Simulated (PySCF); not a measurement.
# Sr2 at other levels of theory

Aim: see what other levels and later steps give for Sr2.

Method: method and basis as typed in the scripts; program: PySCF 2.14.0.

5 further runs of the same task are left out: 2 for a known fault of the program, 3 that didn't finish.

## (1) Starting geometry

Sr2: 2 atoms, charge 0, spin multiplicity 1.

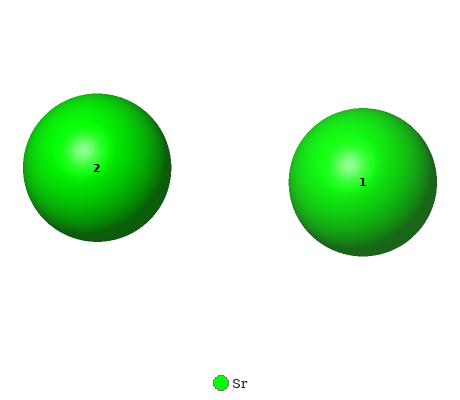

Start geometry, drawn with strontium green; atoms are numbered from 1 in the order of the file.

## (2) Base script

input.py

```python
from pyscf import gto, dft

mol = gto.M(
    atom='Sr 0 0 0; Sr 0 0 3.42',
    basis='lanl2dz',
    ecp={'Sr': 'lanl2dz'},
    charge=0,
    spin=0,
    verbose=4,
)
mf = dft.RKS(mol, xc='hcth407')
mf.kernel()
mf.stability(internal=True, external=True)
mf.dip_moment()
print('orbital energies (hartree):', mf.mo_energy[..., max(0, mol.nelec[1]-3):mol.nelec[0]+3].round(4))
```

Run with:

```bash
$ python input.py
```

Output (excerpt; [...] marks lines left out):

```text
[lines on the frontier levels of each cycle are left out]
PySCF version 2.14.0

[INPUT] verbose = 4
[INPUT] num. atoms = 2
[INPUT] num. electrons = 20
[INPUT] charge = 0
[INPUT] spin (= nelec alpha-beta = 2S) = 0
[INPUT] symmetry False subgroup None
[INPUT] Mole.unit = angstrom
[INPUT] Symbol           X                Y                Z      unit          X                Y                Z       unit  Magmom
[INPUT]  1 Sr     0.000000000000   0.000000000000   0.000000000000 AA    0.000000000000   0.000000000000   0.000000000000 Bohr   0.0
[INPUT]  2 Sr     0.000000000000   0.000000000000   3.420000000000 AA    0.000000000000   0.000000000000   6.462863346013 Bohr   0.0

nuclear repulsion = 15.4730178631579
number of shells = 10
number of NR pGTOs = 46
number of NR cGTOs = 24
basis = lanl2dz
ecp = {'Sr': 'lanl2dz'}

******** <class 'pyscf.dft.rks.RKS'> ********
method = RKS
initial guess = minao
damping factor = 0
level_shift factor = 0
DIIS = <class 'pyscf.scf.diis.CDIIS'>
diis_start_cycle = 1
diis_space = 8
diis_damp = 0
SCF conv_tol = 1e-09
SCF conv_tol_grad = None
SCF max_cycles = 50
direct_scf = True
direct_scf_tol = 1e-13
XC library pyscf.dft.libxc version 7.0.0
    S. Lehtola, C. Steigemann, M. J.T. Oliveira, and M. A.L. Marques.,  SoftwareX 7, 1–5 (2018)
XC functionals = hcth407
    A. D. Boese and N. C. Handy.,  J. Chem. Phys. 114, 5497 (2001)
radial grids:
    Treutler-Ahlrichs [JCP 102, 346 (1995); DOI:10.1063/1.469408] (M4) radial grids

becke partition: Becke, JCP 88, 2547 (1988); DOI:10.1063/1.454033
pruning grids: <function nwchem_prune>
grids dens level: 3
symmetrized grids: False
atomic radii adjust function: <function treutler_atomic_radii_adjust>
small_rho_cutoff = 0
Set gradient conv threshold to 3.16228e-05
Initial guess from minao.
tot grids = 43824
init E= -63.3173852161128
cycle= 1 E= -59.9896611571121  delta_E= 3.33  |g|= 1.65  |ddm|= 6.03
cycle= 2 E= -60.9793118811322  delta_E= -0.99  |g|= 0.382  |ddm|= 13.2
cycle= 3 E= -61.0649367083854  delta_E= -0.0856  |g|= 0.054  |ddm|= 10.5
cycle= 4 E= -61.0693181055322  delta_E= -0.00438  |g|= 0.0211  |ddm|= 1.86
cycle= 5 E= -61.0700862160234  delta_E= -0.000768  |g|= 0.000438  |ddm|= 0.736
cycle= 6 E= -61.0700868042432  delta_E= -5.88e-07  |g|= 5.2e-05  |ddm|= 0.0223
cycle= 7 E= -61.0700868075255  delta_E= -3.28e-09  |g|= 3.81e-06  |ddm|= 0.00145
cycle= 8 E= -61.070086807551  delta_E= -2.55e-11  |g|= 3.44e-07  |ddm|= 0.000175
Extra cycle  E= -61.0700868075509  delta_E= 8.53e-14  |g|= 2.12e-07  |ddm|= 2.15e-05
converged SCF energy = -61.0700868075509
rhf_internal: lowest eigs of H = [0.19007422 0.19007632 0.32353095]
<class 'pyscf.dft.rks.RKS'> wavefunction is stable in the internal stability analysis

WARN: QR decomposition removed 1 vectors.

rhf_real2complex: lowest eigs of H = [0.03413588 0.03413588 0.05564611]
<class 'pyscf.dft.rks.RKS'> wavefunction is stable in the real -> complex stability analysis
rhf_external: lowest eigs of H = [-0.00187055 -0.00186852  0.01290594]
<class 'pyscf.dft.rks.RKS'> wavefunction has an RHF/RKS -> UHF/UKS instability
Dipole moment(X, Y, Z, Debye):  0.00000,  0.00000,  0.00000
orbital energies (hartree): [-0.8751 -0.177  -0.112  -0.0779 -0.0779 -0.0563]
```

Wall time 2.7 s (1 thread, shared host).

Base result: E(SCF) = -61.070087 Eh, 8 cycles, μ = 0.00 D, internal stable; real -> complex stable; RHF/RKS -> UHF/UKS unstable.

The bond length is a typed value, not an optimised one.

## (3) B3pw91

Run 1 changes functional: hcth407 → b3pw91.

input.py: that of step 2 with these lines changed.

```diff
@@ -10,3 +10,3 @@
 )
-mf = dft.RKS(mol, xc='hcth407')
+mf = dft.RKS(mol, xc='b3pw91')
 mf.kernel()
```

Run with:

```bash
$ python input.py
```

Output:

```text
PySCF version 2.14.0

[INPUT] verbose = 4
[INPUT] num. atoms = 2
[INPUT] num. electrons = 20
[INPUT] charge = 0
[INPUT] spin (= nelec alpha-beta = 2S) = 0
[INPUT] symmetry False subgroup None
[INPUT] Mole.unit = angstrom
[INPUT] Symbol           X                Y                Z      unit          X                Y                Z       unit  Magmom
[INPUT]  1 Sr     0.000000000000   0.000000000000   0.000000000000 AA    0.000000000000   0.000000000000   0.000000000000 Bohr   0.0
[INPUT]  2 Sr     0.000000000000   0.000000000000   3.420000000000 AA    0.000000000000   0.000000000000   6.462863346013 Bohr   0.0

nuclear repulsion = 15.4730178631579
number of shells = 10
number of NR pGTOs = 46
number of NR cGTOs = 24
basis = lanl2dz
ecp = {'Sr': 'lanl2dz'}

******** <class 'pyscf.dft.rks.RKS'> ********
method = RKS
initial guess = minao
damping factor = 0
level_shift factor = 0
DIIS = <class 'pyscf.scf.diis.CDIIS'>
diis_start_cycle = 1
diis_space = 8
diis_damp = 0
SCF conv_tol = 1e-09
SCF conv_tol_grad = None
SCF max_cycles = 50
direct_scf = True
direct_scf_tol = 1e-13
XC library pyscf.dft.libxc version 7.0.0
    S. Lehtola, C. Steigemann, M. J.T. Oliveira, and M. A.L. Marques.,  SoftwareX 7, 1–5 (2018)
XC functionals = b3pw91
    A. D. Becke.,  J. Chem. Phys. 98, 5648 (1993)
radial grids:
    Treutler-Ahlrichs [JCP 102, 346 (1995); DOI:10.1063/1.469408] (M4) radial grids

becke partition: Becke, JCP 88, 2547 (1988); DOI:10.1063/1.454033
pruning grids: <function nwchem_prune>
grids dens level: 3
symmetrized grids: False
atomic radii adjust function: <function treutler_atomic_radii_adjust>
small_rho_cutoff = 0
Set gradient conv threshold to 3.16228e-05
Initial guess from minao.
tot grids = 43824
init E= -63.5024715651365
  HOMO = 0.0175732978702385  LUMO = 0.0309926569845539  gap/eV = 0.36516
cycle= 1 E= -60.0413392631889  delta_E= 3.46  |g|= 1.32  |ddm|=  7.3
  HOMO = -0.250233605996739  LUMO = -0.202954028834595  gap/eV = 1.28654
cycle= 2 E= -60.8038692866448  delta_E= -0.763  |g|= 0.301  |ddm|= 11.4
  HOMO = -0.12268091558716  LUMO = -0.0599198395259414  gap/eV = 1.70782
cycle= 3 E= -60.8608487871301  delta_E= -0.057  |g|= 0.0192  |ddm|= 6.63
  HOMO = -0.127439534989106  LUMO = -0.0690966053035346  gap/eV = 1.58759
cycle= 4 E= -60.861228673245  delta_E= -0.00038  |g|= 0.00401  |ddm|= 0.17
  HOMO = -0.126738339255507  LUMO = -0.0677985107201971  gap/eV = 1.60383
cycle= 5 E= -60.8612572190378  delta_E= -2.85e-05  |g|= 0.000661  |ddm|= 0.217
  HOMO = -0.12688749056109  LUMO = -0.0681235867610641  gap/eV = 1.59905
cycle= 6 E= -60.8612580756444  delta_E= -8.57e-07  |g|= 6.52e-05  |ddm|= 0.0141
  HOMO = -0.126897602280058  LUMO = -0.0681245966067917  gap/eV = 1.59929
cycle= 7 E= -60.8612580856421  delta_E= -1e-08  |g|= 1.78e-06  |ddm|= 0.00476
  HOMO = -0.126898143711937  LUMO = -0.0681251724403253  gap/eV = 1.59929
cycle= 8 E= -60.8612580856497  delta_E= -7.5e-12  |g|= 1.53e-07  |ddm|= 5.03e-05
  HOMO = -0.126898258664393  LUMO = -0.0681252730240412  gap/eV = 1.59929
Extra cycle  E= -60.8612580856495  delta_E= 1.14e-13  |g|= 2.44e-08  |ddm|= 3.26e-06
converged SCF energy = -60.8612580856495
rhf_internal: lowest eigs of H = [0.19662161 0.19662373 0.34456608]
<class 'pyscf.dft.rks.RKS'> wavefunction is stable in the internal stability analysis
rhf_real2complex: lowest eigs of H = [0.0327875  0.03278755 0.0580211 ]
<class 'pyscf.dft.rks.RKS'> wavefunction is stable in the real -> complex stability analysis
rhf_external: lowest eigs of H = [0.0059518  0.0059526  0.01874152]
<class 'pyscf.dft.rks.RKS'> wavefunction is stable in the RHF/RKS -> UHF/UKS stability analysis
Dipole moment(X, Y, Z, Debye): -0.00000, -0.00000, -0.00000
orbital energies (hartree): [-0.9147 -0.1993 -0.1269 -0.0681 -0.0681 -0.0469]
```

Wall time 2.6 s (1 thread, shared host).

Outcome: E(SCF) = -60.861258 Eh, 8 cycles, μ = 0.00 D, internal stable; real -> complex stable; RHF/RKS -> UHF/UKS stable.

## (4) MP2 (RHF)

Run 2 changes step after the SCF: stability → mp2; SCF type: RKS → RHF; functional: hcth407 → none (Hartree–Fock).

input.py: that of step 2 with these lines changed.

```diff
@@ -1,2 +1,2 @@
-from pyscf import gto, dft
+from pyscf import gto, scf, mp
 
@@ -10,5 +10,5 @@
 )
-mf = dft.RKS(mol, xc='hcth407')
+mf = scf.RHF(mol)
 mf.kernel()
-mf.stability(internal=True, external=True)
+mp.MP2(mf).kernel()
 mf.dip_moment()
```

Run with:

```bash
$ python input.py
```

Output (excerpt; [...] marks lines left out):

```text
[lines on the frontier levels of each cycle are left out]
PySCF version 2.14.0

[INPUT] verbose = 4
[INPUT] num. atoms = 2
[INPUT] num. electrons = 20
[INPUT] charge = 0
[INPUT] spin (= nelec alpha-beta = 2S) = 0
[INPUT] symmetry False subgroup None
[INPUT] Mole.unit = angstrom
[INPUT] Symbol           X                Y                Z      unit          X                Y                Z       unit  Magmom
[INPUT]  1 Sr     0.000000000000   0.000000000000   0.000000000000 AA    0.000000000000   0.000000000000   0.000000000000 Bohr   0.0
[INPUT]  2 Sr     0.000000000000   0.000000000000   3.420000000000 AA    0.000000000000   0.000000000000   6.462863346013 Bohr   0.0

nuclear repulsion = 15.4730178631579
number of shells = 10
number of NR pGTOs = 46
number of NR cGTOs = 24
basis = lanl2dz
ecp = {'Sr': 'lanl2dz'}

******** <class 'pyscf.scf.hf.RHF'> ********
method = RHF
initial guess = minao
damping factor = 0
level_shift factor = 0
DIIS = <class 'pyscf.scf.diis.CDIIS'>
diis_start_cycle = 1
diis_space = 8
diis_damp = 0
SCF conv_tol = 1e-09
SCF conv_tol_grad = None
SCF max_cycles = 50
direct_scf = True
direct_scf_tol = 1e-13
Set gradient conv threshold to 3.16228e-05
Initial guess from minao.
init E= -64.5821487079132

cycle= 1 E= -59.6789482475917  delta_E=  4.9  |g|= 0.72  |ddm|= 9.39
cycle= 2 E= -60.1340627295892  delta_E= -0.455  |g|= 0.113  |ddm|= 9.26
cycle= 3 E= -60.1420469027959  delta_E= -0.00798  |g|= 0.0198  |ddm|= 0.767
cycle= 4 E= -60.1428395630577  delta_E= -0.000793  |g|= 0.00525  |ddm|= 0.34
cycle= 5 E= -60.1429102082354  delta_E= -7.06e-05  |g|= 0.00082  |ddm|= 0.193
cycle= 6 E= -60.1429123444833  delta_E= -2.14e-06  |g|= 0.000186  |ddm|= 0.0495
cycle= 7 E= -60.142912462624  delta_E= -1.18e-07  |g|= 3.22e-05  |ddm|= 0.0108
cycle= 8 E= -60.1429124653778  delta_E= -2.75e-09  |g|= 9e-07  |ddm|= 0.00116
cycle= 9 E= -60.1429124653792  delta_E= -1.45e-12  |g|= 1.05e-07  |ddm|= 1.08e-05
Extra cycle  E= -60.1429124653792  delta_E= 4.26e-14  |g|= 2.99e-08  |ddm|= 1.4e-06
converged SCF energy = -60.1429124653792

******** <class 'pyscf.mp.mp2.RMP2'> ********
nocc = 10, nmo = 24
E(RMP2) = -60.1735918974266  E_corr = -0.0306794320474062
E(SCS-RMP2) = -60.1767119336291  E_corr = -0.0337994682498982
E_corr(same-spin) = -0.00347982716191073
E_corr(oppo-spin) = -0.0271996048854955
Dipole moment(X, Y, Z, Debye):  0.00000, -0.00000, -0.00000
orbital energies (hartree): [-1.101  -0.2424 -0.1478 -0.0021 -0.0021  0.0173]
```

It took 0.65 s on 1 thread, shared host.

Outcome: E(SCF) = -60.142912 Eh, 9 cycles, E(MP2) − E(SCF) = -0.03068 Eh, μ = 0.00 D (of the SCF density).

## (5) M06l

Run 3 changes functional: hcth407 → m06l.

input.py: that of step 2 with these lines changed.

```diff
@@ -10,3 +10,3 @@
 )
-mf = dft.RKS(mol, xc='hcth407')
+mf = dft.RKS(mol, xc='m06l')
 mf.kernel()
```

Run with:

```bash
$ python input.py
```

Output:

```text
PySCF version 2.14.0

[INPUT] verbose = 4
[INPUT] num. atoms = 2
[INPUT] num. electrons = 20
[INPUT] charge = 0
[INPUT] spin (= nelec alpha-beta = 2S) = 0
[INPUT] symmetry False subgroup None
[INPUT] Mole.unit = angstrom
[INPUT] Symbol           X                Y                Z      unit          X                Y                Z       unit  Magmom
[INPUT]  1 Sr     0.000000000000   0.000000000000   0.000000000000 AA    0.000000000000   0.000000000000   0.000000000000 Bohr   0.0
[INPUT]  2 Sr     0.000000000000   0.000000000000   3.420000000000 AA    0.000000000000   0.000000000000   6.462863346013 Bohr   0.0

nuclear repulsion = 15.4730178631579
number of shells = 10
number of NR pGTOs = 46
number of NR cGTOs = 24
basis = lanl2dz
ecp = {'Sr': 'lanl2dz'}

******** <class 'pyscf.dft.rks.RKS'> ********
method = RKS
initial guess = minao
damping factor = 0
level_shift factor = 0
DIIS = <class 'pyscf.scf.diis.CDIIS'>
diis_start_cycle = 1
diis_space = 8
diis_damp = 0
SCF conv_tol = 1e-09
SCF conv_tol_grad = None
SCF max_cycles = 50
direct_scf = True
direct_scf_tol = 1e-13
XC library pyscf.dft.libxc version 7.0.0
    S. Lehtola, C. Steigemann, M. J.T. Oliveira, and M. A.L. Marques.,  SoftwareX 7, 1–5 (2018)
XC functionals = m06l
    Y. Zhao and D. G. Truhlar.,  J. Chem. Phys. 125, 194101 (2006)
    Y. Zhao and D. G. Truhlar.,  J. Chem. Phys. 125, 194101 (2006)
    Y. Zhao and D. G. Truhlar.,  Theor. Chem. Acc. 120, 215 (2008)
radial grids:
    Treutler-Ahlrichs [JCP 102, 346 (1995); DOI:10.1063/1.469408] (M4) radial grids

becke partition: Becke, JCP 88, 2547 (1988); DOI:10.1063/1.454033
pruning grids: <function nwchem_prune>
grids dens level: 3
symmetrized grids: False
atomic radii adjust function: <function treutler_atomic_radii_adjust>
small_rho_cutoff = 0
Set gradient conv threshold to 3.16228e-05
Initial guess from minao.
tot grids = 43824
init E= -63.1224369508144

WARN: HOMO 0.0298810456861688 == LUMO 0.0298810456861695

cycle= 1 E= -59.557831382318  delta_E= 3.56  |g|= 1.39  |ddm|= 9.28
  HOMO = -0.326464960478404  LUMO = -0.281474817482352  gap/eV = 1.22424
cycle= 2 E= -60.6707135676024  delta_E= -1.11  |g|= 0.431  |ddm|= 12.9
  HOMO = -0.124208285264677  LUMO = -0.0771388072364469  gap/eV = 1.28083
cycle= 3 E= -60.7784927664895  delta_E= -0.108  |g|= 0.0528  |ddm|= 10.1
  HOMO = -0.117191754751424  LUMO = -0.0830483075146293  gap/eV = 0.92909
cycle= 4 E= -60.7807580256407  delta_E= -0.00227  |g|= 0.0314  |ddm|= 1.45
  HOMO = -0.114237930425445  LUMO = -0.0758888817070564  gap/eV = 1.04353
cycle= 5 E= -60.7822663074676  delta_E= -0.00151  |g|= 0.00201  |ddm|= 1.02
  HOMO = -0.114362951298713  LUMO = -0.0763760529278636  gap/eV = 1.03368
cycle= 6 E= -60.7822714710697  delta_E= -5.16e-06  |g|= 0.00021  |ddm|= 0.0317
  HOMO = -0.1145140579663  LUMO = -0.0764971944539912  gap/eV = 1.03449
cycle= 7 E= -60.7822715491991  delta_E= -7.81e-08  |g|= 2.91e-05  |ddm|= 0.00841
  HOMO = -0.114530703707605  LUMO = -0.0765100459973541  gap/eV = 1.03459
cycle= 8 E= -60.7822715508198  delta_E= -1.62e-09  |g|= 2.15e-06  |ddm|= 0.000838
  HOMO = -0.114530759287075  LUMO = -0.0765097145562094  gap/eV = 1.03461
cycle= 9 E= -60.7822715508315  delta_E= -1.17e-11  |g|= 2.06e-07  |ddm|= 0.000122
  HOMO = -0.114530799404934  LUMO = -0.0765097771893753  gap/eV = 1.03460
Extra cycle  E= -60.7822715508315  delta_E= 1.42e-14  |g|= 1.34e-07  |ddm|= 1.12e-05
converged SCF energy = -60.7822715508315
rhf_internal: lowest eigs of H = [0.23598498 0.35381943 0.35382623]
<class 'pyscf.dft.rks.RKS'> wavefunction is stable in the internal stability analysis

WARN: QR decomposition removed 1 vectors.

rhf_real2complex: lowest eigs of H = [8.56125827e-17 3.80210522e-02 6.25165959e-02]
<class 'pyscf.dft.rks.RKS'> wavefunction is stable in the real -> complex stability analysis
rhf_external: lowest eigs of H = [0.02758509 0.05455013 0.07081583]
<class 'pyscf.dft.rks.RKS'> wavefunction is stable in the RHF/RKS -> UHF/UKS stability analysis
Dipole moment(X, Y, Z, Debye): -0.00000,  0.00000, -0.00000
orbital energies (hartree): [-0.8793 -0.1813 -0.1145 -0.0765 -0.0765 -0.0514]
```

It took 5.2 s on 1 thread, shared host.

Result: E(SCF) = -60.782272 Eh, 9 cycles, μ = 0.00 D, internal stable; real -> complex stable; RHF/RKS -> UHF/UKS stable.

(Continued in part 2 of 2.)
